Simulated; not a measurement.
## Single-point calculation, with input and output: Al6As5N

System: Al6As5N (Cm, 12 atoms in the cell).
Method: DFT PBE, scalar-relativistic, plane waves, PAW, no spin polarisation.

The structure derives from a Materials Project entry. It belongs to a series of runs on one base structure; here: band edges sought over the zone. Figures and captions count atoms from 1; the log counts them from 0 in places.

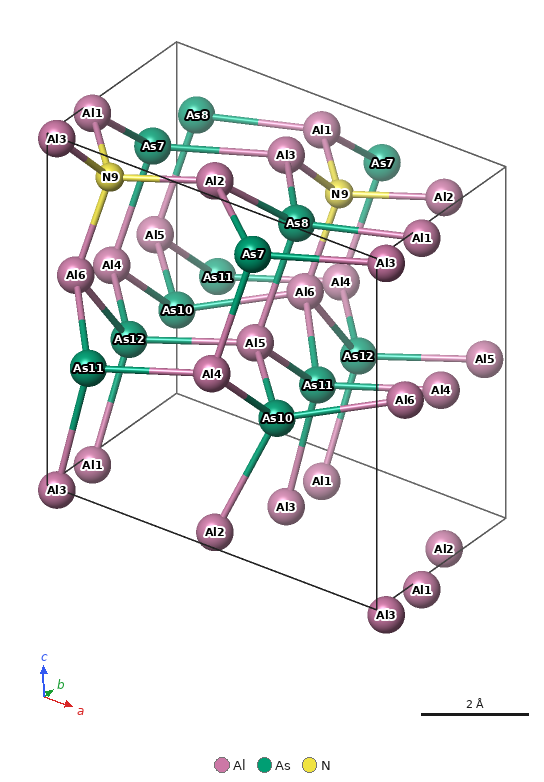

Fig. 1: The structure (ball-and-stick view of the cell 2 times as large as that of the calculation, set on its symmetry axes, seen slightly off an axis; atoms are numbered from 1 in the order of the input). Near neighbours in the crystal (not all of them lie inside the picture): Al has 3 As at 2.44 to 2.53 Å and 1 N at 1.99 to 2.02 Å; Al has 4 As at 2.40 to 2.43 Å; As has 4 Al at 2.40 to 2.53 Å; N has 4 Al at 1.99 to 2.02 Å.

## Input
```yaml
crystal:
  lattice:
    - [-2.7551861618, -2.7551861618, 5.4541770624]
    - [2.7508207369, -5.5060068988, 2.7270885312]
    - [2.7492936552, 2.7492936552, 5.4482845558]
  atoms:
    - { symbol: Al, position: [0.3219537924, 0.3914699196, 0.0156255942] }
    - { symbol: Al, position: [0.6101306173, 0.6666666667, 0.0206745352] }
    - { symbol: Al, position: [0.0467570453, 0.9418634138, 0.0156255942] }
    - { symbol: Al, position: [0.4986332671, 1.0026848283, 0.5051724589] }
    - { symbol: Al, position: [0.8346514288, 0.330648505, 0.5051724589] }
    - { symbol: Al, position: [0.187670408, 0.6666666667, 0.4389688146] }
    - { symbol: As, position: [0.6223586479, 0.0059383561, 0.1208986977] }
    - { symbol: As, position: [0.9616303373, 0.3273949772, 0.1208986977] }
    - { symbol: "N", position: [0.2917798418, 0.6666666667, 0.1232563289] }
    - { symbol: As, position: [0.7986625747, 0.6666666667, 0.6292138332] }
    - { symbol: As, position: [0.1304027834, -0.0183668607, 0.6272464932] }
    - { symbol: As, position: [0.445369256, 0.3517001941, 0.6272464932] }
basis:
  ecutwfc: 420
kpoints:
  mp_grid: { grid: [6, 6, 6] }
  band_path: { path: [VBM, CBM], npoints: 2 }
hamiltonian:
  xc: pbe
scf:
  occupations: { method: gaussian, width: 0.02 }
output:
  forces: true
  stress: true
  eigenvalues: true
checkpoint:
  read: start.run
  write: ck
  compress: false
  write_wavefunctions: false
  write_every: 100000
```

Hardware: 2 threads of Intel Xeon (Granite Rapids), 32 GiB of memory available, shared host.

Run as:
```bash
dft run input.yaml --threads 2 --pin off --max-ram 5120MiB --backend cpu --events-out ev --progress --plain --runs-dir out
```

## What the program printed
```
Engine: dft, x86_64-unknown-linux-gnu
Pseudopotentials: kind: paw
Pseudopotential: Al, paw, valence charge 3, recommended cutoff 420 eV (normal), Al.paw
Pseudopotential: As, paw, valence charge 15, recommended cutoff 420 eV (normal), As.paw
Pseudopotential: N, paw, valence charge 5, recommended cutoff 420 eV (normal), N.paw
Functional definition: PBE
  parameter kappa = 0.804
  parameter beta = 0.06672455060314922
  exchange = pbe_x(kappa = kappa, mu = beta*pi^2/3)
  correlation = pbe_c(beta = beta)
Crystal: 12 atoms, lattice volume = 247.756 Å³
Basis set: ecut = 420 eV, 4875 PW (Γ), exchange–correlation on 90×90×90 points (8 copies of the dense FFT grid, shifted against one another)
Bands: 61, of which v1, the nominal top of the filled ones, is band 49 counted from 1 (48 counted from 0)
Symmetry: 2 space group operations
Space group: Cm (ITA 8), of the structure as read, at distance tolerance 6.3e-5 Å
k-points: 68 of 216 (time reversal used)
Non-local potential: Al, projectors of the file, l = 0: 2, l = 1: 2, l = 2: 1
Non-local potential: As, projectors of the file, l = 0: 2, l = 1: 2, l = 2: 3, l = 3: 1
Non-local potential: N, projectors of the file, l = 0: 2, l = 1: 2, l = 2: 1
PAW form: soft (Blöchl's): semilocal exchange-correlation on the pseudo side does not see the compensation charge
PAW one-centre angular grid: Al, 110 points (default); XC on 64 Gauss nodes
PAW one-centre angular grid: As, 590 points (default); XC on 64 Gauss nodes
PAW one-centre angular grid: N, 110 points (default); XC on 64 Gauss nodes
Initial density: read from a saved state, or passed on in memory by an earlier SCF of this step, an earlier step, the calling program or the single point that the run made first
Initial wavefunctions: pseudopotential atomic-orbital guess
Functional: x = pbe(κ = 0.804, μ = 0.2195149727645171), c = pbe(β = 0.06672455060314922)
iter 1 solved again at ethr=5.24e-8 eV; its pass at ethr=3.10e-3 eV (dr2=5.14e-5 eV) is discarded
SCF iter   1: F=—  HF=-27895.805849 eV  |F-HF|=—  |Δ(HF+E_count)|=         —  Δρ=6.64e-7  dr2=6.19e-10  ethr=5.24e-8  ⟨swp⟩=3.4  Hψ=27778  notcnv=0
eigensolver tolerance schedule: the retry pair's looser diagonalisation over-reported the residual by 82944.07 of it (diagonalisation noise at an unbounded share of the residual, at the tolerance the schedule requests for it); recorded, not acted on — ethr = c·dr2/N_el stays at c = 1.0e-1
preconditioner: auto → Resta (q_TF=auto, 2.338 Å⁻¹)  ε∞=4.5  [insulator: Δε(μ)=0.393 eV  Ē_g=8.745 eV  σ=0.020 eV  W_gap=1.00  n_scr=58 (ndim 8)  ℏωp=16.3 eV  f_vac=0.000  D(μ)=0.00/eV (n_scr^D=0)  ε∞_Penn≈4.5]
SCF iter   2: F=-27895.805849 eV  HF=-27895.805849 eV  |F-HF|=1.64e-10  |Δ(HF+E_count)|=   4.30e-8  Δρ=3.45e-7  dr2=1.62e-10  ethr=1.00e-12  ⟨swp⟩=7.0  Hψ=15623  notcnv=0
SCF 1 converged in 2 iterations: F = -27895.805849 eV  dr2 = 1.62e-10
  greatest PAW one-centre occupation: 0.999 electrons in one spin orbital (limit 2), on the As atom at site 6 (counted from 0), in its partial waves of l = 2
NSCF: frozen V_eff on 68 k-points
NSCF: frozen V_eff on 68 k-points
NSCF: frozen V_eff on 68 k-points
NSCF: frozen V_eff on 55 k-points
NSCF: frozen V_eff on 5 k-points
NSCF: frozen V_eff on 5 k-points
NSCF: frozen V_eff on 5 k-points
NSCF: frozen V_eff on 5 k-points
NSCF: frozen V_eff on 5 k-points
NSCF: frozen V_eff on 3 k-points
SCF converged after 2 iterations
Free energy (F): -27895.805849 eV
Harris-Foulkes:  -27895.805849 eV  (|F-HF|=1.64e-10)
Internal energy: -27895.805849 eV  (E = F + TS)
E sigma→0 (E₀):  -27895.805849 eV
Fermi energy:    7.089151 eV
--- Per-component energies (eV) ---
  E_band       = -1302.991311
  E_kinetic    = 785.258831
  E_local      = -10826.020984  (includes V_loc(G=0)·N_el)
  E_nonlocal   = -3245.775954
  E_hartree    = 5757.022912
  E_xc         = -694.734661
  E_vxc        = -646.816133  (∫ρ·V_xc dr)
  E_paw        = -12108.996539  (= ΣΔE_a)
  E_vpaw       = 1116.316837  (= ΣTr[D̂ρ^β])
  E_aug_tail   = 0.000121  (compensation charges beyond the density's cutoff)
  E_ewald      = -7562.559574
  E_smearing   = -0.000000  (= −TS)
  E_closure    = -0.000000  (closes the sum)
  Σ components = -27895.805849   (vs F -27895.805849, Δ=0.00e0)
--- Forces (eV/Å), atoms counted from 1 ---
  atom   1  Al     0.00255955     0.00127451     0.00301406
  atom   2  Al    -0.00004345    -0.00004345     0.00134317
  atom   3  Al     0.00127451     0.00255955     0.00301406
  atom   4  Al    -0.00307591    -0.00053352    -0.00182858
  atom   5  Al    -0.00053352    -0.00307591    -0.00182858
  atom   6  Al    -0.00272070    -0.00272070    -0.00390558
  atom   7  As     0.00149141     0.00172313     0.00264140
  atom   8  As     0.00172313     0.00149141     0.00264140
  atom   9  N     -0.00062362    -0.00062362    -0.00067210
  atom  10  As     0.00315715     0.00315715    -0.00516482
  atom  11  As    -0.00134323    -0.00187673     0.00036724
  atom  12  As    -0.00187673    -0.00134323     0.00036724
  max |Σ_I F_I| component: 1.14e-5 eV/Å
--- Stress (GPa, compression-positive) ---
       -0.000591       0.001091       0.001756
        0.001091      -0.000591       0.001756
        0.001753       0.001753      -0.002063
  P = ⅓ Tr σ = -0.0011 GPa (-0.011 kbar)
--- Band table (eV; the first three rows and the last of 68) ---
  k-point 0: bands = ["-27.8102", "-27.8098", "-27.8091", "-27.8089", "-27.7883", "-27.7876", "-27.7853", "-27.7850", "-27.7839", "-27.7836", "-27.5778", "-27.5770", "-27.5757", "-27.5754", "-27.5633", "-27.5633", "-27.5629", "-27.5580", "-27.5567", "-27.5483", "-27.5481", "-27.5467", "-27.5418", "-27.5304", "-27.5184", "-8.2522", "-4.9800", "-3.6157", "-3.2507", "-3.2233", "-3.1965", "0.5642", "0.8902", "1.1084", "1.6263", "1.7793", "2.5762", "2.7257", "3.2989", "3.4173", "3.6712", "4.4494", "4.6190", "5.2822", "5.5145", "5.6549", "6.5719", "6.7508", "6.8928", "7.2855", "9.0188", "9.6011", "9.6241", "10.3234", "10.7070", "11.2094", "11.4410", "11.5322", "11.6010", "11.6167", "11.8341"]
  k-point 1: bands = ["-27.8102", "-27.8098", "-27.8091", "-27.8089", "-27.7883", "-27.7876", "-27.7853", "-27.7850", "-27.7839", "-27.7836", "-27.5778", "-27.5770", "-27.5757", "-27.5754", "-27.5633", "-27.5633", "-27.5629", "-27.5580", "-27.5567", "-27.5483", "-27.5481", "-27.5467", "-27.5418", "-27.5304", "-27.5184", "-8.2485", "-4.9328", "-3.7453", "-3.2475", "-3.2236", "-3.1990", "0.7853", "0.9394", "1.0442", "1.6404", "1.7980", "2.6539", "2.7819", "3.1139", "3.3985", "3.6495", "4.6052", "4.6993", "5.2541", "5.4512", "5.6024", "5.8550", "6.7193", "6.8429", "7.7882", "9.2564", "9.7527", "9.8981", "9.9250", "10.0809", "11.3020", "11.3855", "11.5450", "11.7881", "11.8716", "12.0047"]
  k-point 2: bands = ["-27.8102", "-27.8098", "-27.8091", "-27.8089", "-27.7883", "-27.7876", "-27.7853", "-27.7850", "-27.7839", "-27.7836", "-27.5778", "-27.5770", "-27.5757", "-27.5754", "-27.5633", "-27.5633", "-27.5629", "-27.5580", "-27.5567", "-27.5483", "-27.5481", "-27.5467", "-27.5418", "-27.5304", "-27.5184", "-8.2410", "-4.8042", "-4.0229", "-3.2410", "-3.2244", "-3.2038", "0.9400", "1.0212", "1.1859", "1.8021", "1.8911", "2.5769", "2.7969", "3.1067", "3.4964", "3.5689", "4.5316", "4.5935", "5.0999", "5.1258", "5.5402", "5.6875", "6.6519", "6.7594", "8.1972", "9.3513", "9.4070", "9.7186", "10.2602", "10.5208", "11.0834", "11.5576", "11.6015", "11.7687", "11.8707", "12.1534"]
  k-point 67: bands = ["-27.8103", "-27.8100", "-27.8091", "-27.8086", "-27.7880", "-27.7878", "-27.7853", "-27.7851", "-27.7838", "-27.7838", "-27.5777", "-27.5772", "-27.5758", "-27.5753", "-27.5633", "-27.5633", "-27.5629", "-27.5581", "-27.5566", "-27.5485", "-27.5479", "-27.5467", "-27.5418", "-27.5304", "-27.5183", "-8.2294", "-4.3572", "-4.1286", "-3.8535", "-3.4040", "-3.1142", "1.0123", "1.1111", "1.4794", "1.7177", "2.1816", "2.5336", "3.1219", "3.2327", "3.6101", "4.1085", "4.3857", "4.7238", "4.9391", "5.0988", "5.2389", "5.7078", "6.1358", "6.2517", "8.5687", "9.0456", "9.4322", "9.8286", "10.1161", "10.4680", "10.7309", "11.0105", "11.2343", "11.4862", "11.6908", "11.8447"]
```

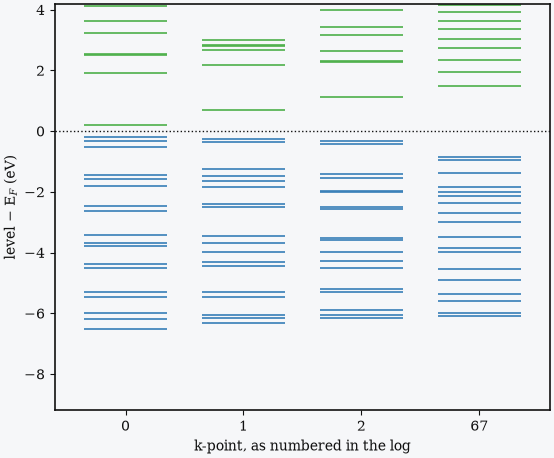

Fig. 2: Kohn–Sham levels near the Fermi level (dotted) at the few k-points that the log prints; levels within 0.02 eV of each other stand side by side. Among these points the highest filled and lowest empty levels are 0.39 eV apart, which is the gap on the mesh.

## Summary

| quantity | value |
| --- | --- |
| outcome | converged |
| space group (tolerance 0.01 Å) | Cm (8) |
| electrons treated | 98 |
| free energy | −27895.8058 eV |
| Fermi energy | 7.089 eV |
| gap on the k-point mesh | 0.39 eV |
| gap on the band path | 0.39 eV |
| pressure | 0.00 GPa |
| largest force (length of the vector) | 0.007 eV/Å |
| wall time | 58 s (CPU time 1.9 min) |
| peak memory | 0.99 GiB |
